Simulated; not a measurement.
# Magnetic state of EuCd2P2 from several starts

Wanted: the moments of EuCd2P2 and the energy of each order that was tried.

Program: an electronic-structure code. Level of theory: PBEsol with U = 6 eV on Eu f; plane-wave spin-polarised DFT, collinear, default PAW files, self-consistent single point. Results are calculated unless marked as measured.

**1. Starting point**

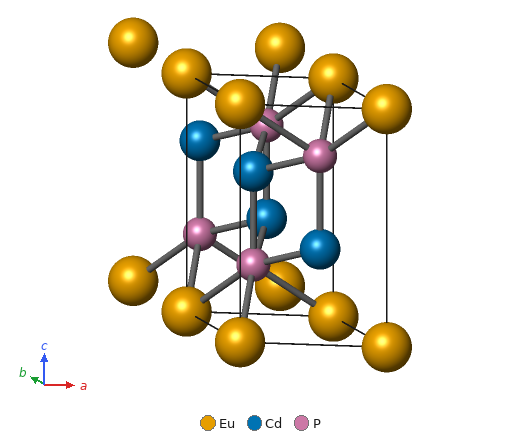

Start, viewed slightly off an axis; europium orange, cadmium blue, phosphorus pink. 1×2×1 cells are drawn. Bonds to atoms that aren't drawn are left out. Some periodic images of atoms are drawn too.

**2. Start 1: ferro +**

A self-consistent run from these starting moments shows which magnetic state they lead to.

All moments start parallel, the simplest order.

input.yaml

```yaml
crystal:
  lattice:
    - [4.3397285508, 0.0, 0.0]
    - [-2.1698642754, 3.7583151705, 0.0]
    - [0.0, 0.0, 7.13261692]
  atoms:
    - { symbol: Eu, position: [0.0, 0.0, 0.0], spin: 7.0 }
    - { symbol: Cd, position: [0.66666667, 0.33333333, 0.36159118] }
    - { symbol: Cd, position: [0.33333333, 0.66666667, 0.63840882] }
    - { symbol: P, position: [0.66666667, 0.33333333, 0.75297234] }
    - { symbol: P, position: [0.33333333, 0.66666667, 0.24702766] }
magnetization:
  spin_polarized: true
kpoints:
  mp_grid: { grid: [12, 12, 6] }
hamiltonian:
  xc: pbesol
  hubbard: { sites: [{ species: Eu, l: f, u_eff: 6.0 }] }
scf:
  occupations: { method: fermi_dirac, width: 0.1 }
  lower_state_search: "off"
checkpoint:
  write: ground.run
  compress: false
  write_wavefunctions: false
  write_every: 100000
```

Command:

```sh
dft run input.yaml --threads 4 --pin off --max-ram 8192MiB --backend cpu --events-out ev --progress --plain --runs-dir out
```

Numbers of over 12 decimals in the logs are rounded to 6 here.

The log of the run:

```text
Eu: projections on atomic orbitals take those of the free atom [Kr 4d10] 4f7 5s2 5p6 5d0 6s2, of charge +0.00 (hamiltonian.pseudopotentials.projection_atoms); the dataset's partial waves leave at most 1.0e-3 of an orbital's norm unspanned inside its sphere
Cd: projections on atomic orbitals take those of the free atom [Ar 3d10] 4s2 4p6 4d10 5s2, of charge +0.00 (hamiltonian.pseudopotentials.projection_atoms); the dataset's partial waves leave at most 1.3e-5 of an orbital's norm unspanned inside its sphere
P: projections on atomic orbitals take those of the free atom [Ne] 3s2 3p3, of charge +0.00 (hamiltonian.pseudopotentials.projection_atoms); the dataset's partial waves leave at most 1.0e-7 of an orbital's norm unspanned inside its sphere
Engine: dft, aarch64-unknown-linux-gnu
Pseudopotentials: kind: paw
Pseudopotential: Eu, paw, valence charge 17, recommended cutoff 420 eV (normal), Eu.paw
Pseudopotential: Cd, paw, valence charge 20, recommended cutoff 420 eV (normal), Cd.paw
Pseudopotential: P, paw, valence charge 5, recommended cutoff 420 eV (normal), P.paw
Functional definition: PBEsol
  exchange = pbesol_x
  correlation = pbesol_c
Crystal: 5 atoms, lattice volume = 116.333 Å³
Basis set: ecut = 420 eV, 2273 PW (Γ)
Bands: 45, of which v1, the nominal top of the filled ones, is band 34 counted from 1 (33 counted from 0)
Symmetry: 12 space group operations
Space group: P-3m1 (ITA 164), of the structure as read, at distance tolerance 4.9e-5 Å
Magnetic group: BNS 164.85 (UNI 1315), of the structure as read, at distance tolerance 4.9e-5 Å
k-points: 100 of 864
Non-local potential: Eu, projectors of the file, l = 0: 3, l = 1: 2, l = 2: 2, l = 3: 3
Non-local potential: Cd, projectors of the file, l = 0: 3, l = 1: 2, l = 2: 2, l = 3: 1
Non-local potential: P, projectors of the file, l = 0: 2, l = 1: 2, l = 2: 2
PAW form: soft (Blöchl's): semilocal exchange-correlation on the pseudo side does not see the compensation charge
PAW frozen core: Eu, regenerated for the run's functional, and the local potential with it (the file was generated under x = pbe(κ = 0.804, μ = 0.219515), c = pbe(β = 0.066725))
PAW frozen core: Cd, regenerated for the run's functional, and the local potential with it (the file was generated under x = pbe(κ = 0.804, μ = 0.219515), c = pbe(β = 0.066725))
PAW frozen core: P, regenerated for the run's functional, and the local potential with it (the file was generated under x = pbe(κ = 0.804, μ = 0.219515), c = pbe(β = 0.066725))
PAW one-centre angular grid: Eu, 590 points (default); XC on 64 Gauss nodes
PAW one-centre angular grid: Cd, 590 points (default); XC on 64 Gauss nodes
PAW one-centre angular grid: P, 110 points (default); XC on 64 Gauss nodes
Initial density: superposition of atomic densities (chi_scale 0.1, normalization cell)
Starting moments: Σ|m| = 7 μB on 1 of 5 sites
Initial wavefunctions: pseudopotential atomic-orbital guess
Functional: x = pbesol(κ = 0.804, μ = 0.123457), c = pbesol(β = 0.046)
SCF iter   1: F=—  HF=-26515.561128 eV  |F-HF|=—  |Δ(HF+E_count)|=         —  Δρ=1.91e-1 (↑1.91e-1 ↓1.45e-1)  dr2=1.02e1  dr2_m=2.96e1  M=7.001 μB ∫|m|=7.561 μB  β_m=1.00  ethr=3.10e-3  ⟨swp⟩=6.6  Hψ=33238  notcnv=0
preconditioner: auto → Resta (q_TF=auto, 2.489 Å⁻¹)  ε∞=5.9  [insulator: Δε(μ)=0.626 eV  Ē_g=10.840 eV  σ=0.100 eV  W_gap=0.92  n_scr=34 (ndim 8)  ℏωp=24.1 eV  f_vac=0.010  D(μ)=0.02/eV (n_scr^D=0)  ε∞_Penn≈5.9]
spin=Collinear: Resta preconditioning applied to the charge; magnetization (m = ρ↑ − ρ↓) channel mixes plain (no charge-response kernel on spin).
SCF iter   2: F=—  HF=-26507.885844 eV  |F-HF|=—  |Δ(HF+E_count)|=    7.68e0  Δρ=3.47e-2 (↑3.47e-2 ↓1.84e-2)  dr2=3.25e0  dr2_m=5.21e-1  M=7.000 μB ∫|m|=7.316 μB  β_m=1.00  ethr=3.10e-3  ⟨swp⟩=3.1  Hψ=20846  notcnv=0  defer=779
SCF iter   3: F=—  HF=-26510.394279 eV  |F-HF|=—  |Δ(HF+E_count)|=    2.51e0  Δρ=7.60e-3 (↑7.60e-3 ↓6.41e-3)  dr2=2.51e-1  dr2_m=4.76e-3  M=7.000 μB ∫|m|=7.209 μB  β_m=1.00  ethr=3.10e-3  ⟨swp⟩=3.4  Hψ=18541  notcnv=0  defer=714
SCF iter   4: F=—  HF=-26512.713726 eV  |F-HF|=—  |Δ(HF+E_count)|=    2.32e0  Δρ=3.95e-3 (↑3.53e-3 ↓3.95e-3)  dr2=5.75e-2  dr2_m=2.10e-3  M=7.000 μB ∫|m|=7.192 μB  β_m=1.00  ethr=3.75e-4  ⟨swp⟩=3.0  Hψ=18011  notcnv=0  defer=684
SCF iter   5: F=—  HF=-26514.270325 eV  |F-HF|=—  |Δ(HF+E_count)|=    1.56e0  Δρ=2.17e-3 (↑2.17e-3 ↓2.15e-3)  dr2=5.25e-3  dr2_m=3.80e-3  M=6.999 μB ∫|m|=7.175 μB  β_m=0.30  ethr=8.58e-5  ⟨swp⟩=2.5  Hψ=15332  notcnv=0  defer=684
Mixer restart at iter 5: flushing history
spin-set hold released at iteration 5 (site moments contracting): the magnetisation degrees of freedom join the quasi-Newton model from the next iteration; the mixer history was flushed
SCF iter   6: F=—  HF=-26514.914861 eV  |F-HF|=—  |Δ(HF+E_count)|=   6.45e-1  Δρ=2.53e-3 (↑1.68e-3 ↓2.53e-3)  dr2=3.62e-3  dr2_m=4.20e-3  M=7.000 μB ∫|m|=7.172 μB  β_m=0.65  ethr=7.84e-6  ⟨swp⟩=2.5  Hψ=15127  notcnv=0  defer=682
SCF iter   7: F=—  HF=-26515.531003 eV  |F-HF|=—  |Δ(HF+E_count)|=   6.16e-1  Δρ=3.28e-3 (↑3.28e-3 ↓7.64e-4)  dr2=6.24e-3  dr2_m=4.28e-3  M=6.999 μB ∫|m|=7.159 μB  β_m=0.58  ethr=5.41e-6  ⟨swp⟩=3.0  Hψ=19466  notcnv=0  defer=681
SCF iter   8: F=—  HF=-26515.528351 eV  |F-HF|=—  |Δ(HF+E_count)|=   2.65e-3  Δρ=6.82e-4 (↑6.81e-4 ↓6.82e-4)  dr2=1.85e-4  dr2_m=4.73e-4  M=7.000 μB ∫|m|=7.165 μB  β_m=0.70  ethr=5.41e-6  ⟨swp⟩=2.0  Hψ=14476  notcnv=0  defer=681
SCF iter   9: F=—  HF=-26515.529074 eV  |F-HF|=—  |Δ(HF+E_count)|=   7.23e-4  Δρ=2.95e-4 (↑2.95e-4 ↓1.93e-4)  dr2=6.53e-5  dr2_m=5.58e-5  M=7.000 μB ∫|m|=7.165 μB  β_m=0.83  ethr=2.77e-7  ⟨swp⟩=2.5  Hψ=14320  notcnv=0  defer=681
SCF iter  10: F=—  HF=-26515.529117 eV  |F-HF|=—  |Δ(HF+E_count)|=   4.32e-5  Δρ=5.00e-5 (↑4.64e-5 ↓5.00e-5)  dr2=1.37e-5  dr2_m=1.20e-7  M=7.000 μB ∫|m|=7.166 μB  β_m=0.88  ethr=9.75e-8  ⟨swp⟩=2.0  Hψ=13404  notcnv=0  defer=681
SCF iter  11: F=—  HF=-26515.529121 eV  |F-HF|=—  |Δ(HF+E_count)|=   4.39e-6  Δρ=2.17e-5 (↑2.17e-5 ↓2.15e-5)  dr2=3.72e-6  dr2_m=4.64e-9  M=7.000 μB ∫|m|=7.166 μB  β_m=0.94  ethr=2.04e-8  ⟨swp⟩=2.0  Hψ=13524  notcnv=0  defer=681
SCF iter  12: F=—  HF=-26515.529123 eV  |F-HF|=—  |Δ(HF+E_count)|=   2.11e-6  Δρ=5.20e-6 (↑5.20e-6 ↓4.13e-6)  dr2=1.65e-7  dr2_m=1.29e-9  M=7.000 μB ∫|m|=7.166 μB  β_m=0.97  ethr=5.56e-9  ⟨swp⟩=2.0  Hψ=12374  notcnv=0  defer=681
SCF iter  13: F=-26515.529124 eV  HF=-26515.529124 eV  |F-HF|=5.22e-9  |Δ(HF+E_count)|=   1.20e-7  Δρ=1.39e-6 (↑1.39e-6 ↓1.28e-6)  dr2=1.10e-8  dr2_m=8.21e-10  M=7.000 μB ∫|m|=7.166 μB  ethr=1.49e-10  ⟨swp⟩=12.9  Hψ=39538  notcnv=0
SCF 1 converged in 13 iterations: F = -26515.529124 eV  dr2 = 1.10e-8
  greatest PAW one-centre occupation: 1.000 electrons in one spin orbital (limit 2), on the Eu atom at site 0 (counted from 0), in its partial waves of l = 0
SCF converged after 13 iterations
Magnetization: 6.9995 μB (36.9998 up, 30.0002 down)
Absolute magnetization: 7.1680 μB (∫|ρ↑−ρ↓|, with the PAW one-centre terms)
Spin contamination: 0.0129 ħ² per cell (⟨S²⟩ above its minimum at these occupations)
Per-site moments (μB) at R_I (Å): [(6.875315, 1.263505), (-0.00335828, 1.087113), (-0.00335828, 1.087113), (-0.027961, 1.087113), (-0.027961, 1.087113)]
Free energy (F): -26515.529124 eV
Harris-Foulkes:  -26515.529124 eV  (|F-HF|=5.22e-9)
Internal energy: -26515.527796 eV  (E = F + TS)
E sigma→0 (E₀):  -26515.528460 eV
Entropy (-TS):   -0.001327 eV (-0.265 meV/atom)
Fermi energy:    10.981846 eV
--- Per-component energies (eV) ---
  E_band       = -902.752587
  E_kinetic    = 1499.123264
  E_local      = -9478.280836  (includes V_loc(G=0)·N_el)
  E_nonlocal   = 621.906445
  E_hartree    = 4280.762467
  E_xc         = -648.724355
  E_vxc        = -765.751826  (∫ρ·V_xc dr)
  E_hubbard    = 0.137569  (on-site DFT+U / exact-exchange correction)
  E_vhub       = -20.671432  (the Hubbard potential's part of the band-sum identity)
  E_paw        = -15425.130891  (= ΣΔE_a)
  E_vpaw       = -1320.599745  (= ΣTr[D̂ρ^β])
  E_aug_tail   = 0.000029  (compensation charges beyond the density's cutoff)
  E_ewald      = -7366.684432
  E_core_change = 1.362943  (= ΣΔE_core)
  E_smearing   = -0.001327  (= −TS)
  E_closure    = 0.000000  (closes the sum)
  Σ components = -26515.529124   (vs F -26515.529124, Δ=0.00e0)
Occupation matrices written to <dir>
```

Elapsed: 23 s, on 4 threads of Arm Neoverse V2, shared host; peak memory 1.1 GiB.

The column dr2 measures how far the density is from self-consistency, as an energy; F and HF (Harris–Foulkes) agree once it is small.

Site moment by atom:

```
atom  site moment (μB)
 Eu1              6.88
 Cd2              0.00
 Cd3              0.00
  P4             -0.03
  P5             -0.03
```

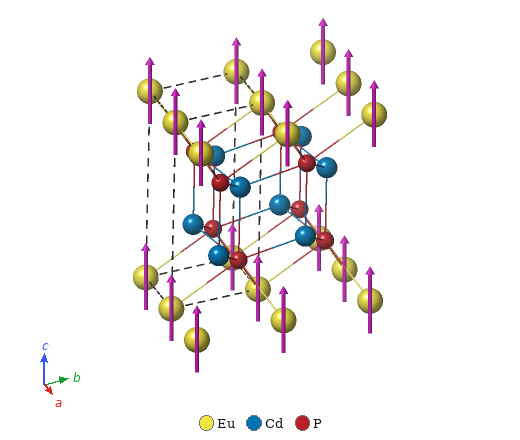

Site moment as arrows, the longest 6.88 μB. Up and down stand for the sign. Arrows give size and sign along the axis of quantisation, drawn up and down the page. Bonds to atoms that aren't drawn are left out. 2×2×1 cells are drawn. Some periodic images of atoms are drawn too.

The run ends ferromagnetic, with moments up to 6.88 μB.

**3. Run 2 (antiferro q=(0,1/2,0) +−)**

Wavevectors q are in fractions of the reciprocal vectors of the first cell as typed.

Opposed moments come next; the k mesh has the same density, so that energies compare.

The cell is doubled to 10 atoms to hold this order.

input.yaml, the sections that differ from step 2:

```yaml
crystal:
  lattice:
    - [4.3397285508, 0.0, 0.0]
    - [-4.3397285508, 7.516630341, 0.0]
    - [0.0, 0.0, 7.13261692]
  atoms:
    - { symbol: Eu, position: [0.0, 0.0, 0.0], spin: 7.0 }
    - { symbol: Eu, position: [0.0, 0.5, 0.0], spin: -7.0 }
    - { symbol: Cd, position: [0.66666667, 0.166666665, 0.36159118] }
    - { symbol: Cd, position: [0.66666667, 0.666666665, 0.36159118] }
    - { symbol: Cd, position: [0.33333333, 0.333333335, 0.63840882] }
    - { symbol: Cd, position: [0.33333333, 0.833333335, 0.63840882] }
    - { symbol: P, position: [0.66666667, 0.166666665, 0.75297234] }
    - { symbol: P, position: [0.66666667, 0.666666665, 0.75297234] }
    - { symbol: P, position: [0.33333333, 0.333333335, 0.24702766] }
    - { symbol: P, position: [0.33333333, 0.833333335, 0.24702766] }
kpoints:
  mp_grid: { grid: [12, 6, 6] }
# magnetization, hamiltonian, scf, checkpoint: as in step 2
```

The log of the run:

```text
[...]
Crystal: 10 atoms, lattice volume = 232.667 Å³
Basis set: ecut = 420 eV, 4561 PW (Γ)
Bands: 89, of which v1, the nominal top of the filled ones, is band 67 counted from 1 (66 counted from 0)
Symmetry: 4 space group operations
[...]
k-points: 134 of 432
[...]
Starting moments: Σ|m| = 14 μB on 2 of 10 sites
Starting magnetic order: antiferromagnet; a translation exchanges its spin sublattices: spin-degenerate at every k-point
[...]
SCF iter   1: F=—  HF=-53031.240853 eV  |F-HF|=—  |Δ(HF+E_count)|=         —  Δρ=1.70e-1 (↑1.70e-1 ↓1.70e-1)  dr2=2.05e1  dr2_m=5.92e1  M=0.000 μB ∫|m|=14.868 μB  β_m=1.00  ethr=3.10e-3  ⟨swp⟩=6.3  Hψ=45758  notcnv=0  defer=26
[...]
SCF iter  13: F=-53031.052247 eV  HF=-53031.052247 eV  |F-HF|=7.41e-9  |Δ(HF+E_count)|=   2.26e-7  Δρ=1.87e-6 (↑1.87e-6 ↓1.87e-6)  dr2=1.65e-8  dr2_m=4.66e-9  M=0.000 μB ∫|m|=14.248 μB  ethr=7.46e-11  ⟨swp⟩=3.0  Hψ=30135  notcnv=0
SCF 1 converged in 13 iterations: F = -53031.052247 eV  dr2 = 1.65e-8
[...]
SCF converged after 13 iterations
Magnetization: 0.0000 μB (67.0000 up, 67.0000 down)
Absolute magnetization: 14.2516 μB (∫|ρ↑−ρ↓|, with the PAW one-centre terms)
[...]
Per-site moments (μB) at R_I (Å): [(6.874979, 1.263505), (-6.874979, 1.263505), (0.00211589, 1.087113), (-0.00211589, 1.087113), (-0.00211589, 1.087113), (0.00211589, 1.087113), (-0.00527223, 1.087113), (0.00527223, 1.087113), (0.00527223, 1.087113), (-0.00527223, 1.087113)]
Free energy (F): -53031.052247 eV
[...]
Internal energy: -53031.050273 eV  (E = F + TS)
E sigma→0 (E₀):  -53031.051260 eV
Entropy (-TS):   -0.001973 eV (-0.197 meV/atom)
Fermi energy:    10.956609 eV
[...]
Occupation matrices written to <dir>
```

Elapsed: 54 s, on 4 threads; peak memory 3.8 GiB.

Site moment by atom:

```
atom  site moment (μB)
 Eu1              6.87
 Eu2             -6.87
 Cd3              0.00
 Cd4              0.00
 Cd5              0.00
 Cd6              0.00
  P7             -0.01
  P8              0.01
  P9              0.01
 P10             -0.01
```

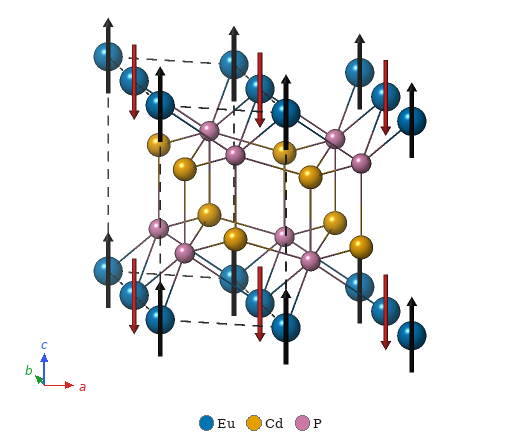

Site moment as arrows, the longest 6.87 μB. Up and down stand for the sign. Arrows give size and sign along the axis of quantisation, drawn up and down the page. The two directions have two colours. Bonds to atoms that aren't drawn are left out. 2×1×1 cells are drawn. Some periodic images of atoms are drawn too.

The run ends antiferromagnetic, with moments up to 6.87 μB, 0.600 meV an atom above the first run in free energy.

**4. Ranking**

Lowest of the starts tried; no proof of the ground state. Ranking, by row:

```
             typed order        final state  order kept  energy over the lowest (meV an atom)  energy (meV a magnetic atom)  largest moment (μB)  net moment (μB a cell)  atoms
                 ferro +      ferromagnetic         yes                                     0                             0                6.875                       7      5
antiferro q=(0,1/2,0) +-  antiferromagnetic         yes                                   0.6                             3                6.875                       0     10
```

**5. Results**

| Property | Result |
| --- | --- |
| lowest state found | ferromagnetic (typed ferro +) |
| largest site moment in that state | 6.88 μB |
| net moment a cell in that state | 7 μB |
| next state | antiferromagnetic, 3.00 meV a magnetic atom higher |

What this shows: Of the runs that finished, the ferromagnetic state from the start «ferro +» lies lowest, with moments up to 6.88 μB, 3.0 meV a magnetic atom below the next, an antiferromagnetic state. The moments on Eu change by no more than 1 % between the orders, so they keep their size.

**Limits.** Only 2 distinct collinear end states were compared; further patterns, canted and longer-period orders are not in the ranking. The cell is a computed entry of a database, at its computed volume; whether it is the phase that this substance takes at low temperature was not checked, so the results belong to this structure alone. The program's own search for lower states was off in the run that this rests on. The 4f shell is half filled, so it carries no orbital moment to first order.

[Logs and program files are shortened in this print: banners, set-up blocks, solver, clock and traceback lines can be left out without a mark of their own.]

[Logs are printed without paths, hosts, clocks, repeated set-up lines and the standing remarks that a program may print on its own settings, such as how far it seeks lower states.]

[Hosts, paths, dates, database ids (printed as entryN), source tags and the programs' standing remarks are cut or masked in the printed files.]

[Where a cell is said to come from a database of computed structures, the database is the Materials Project.]
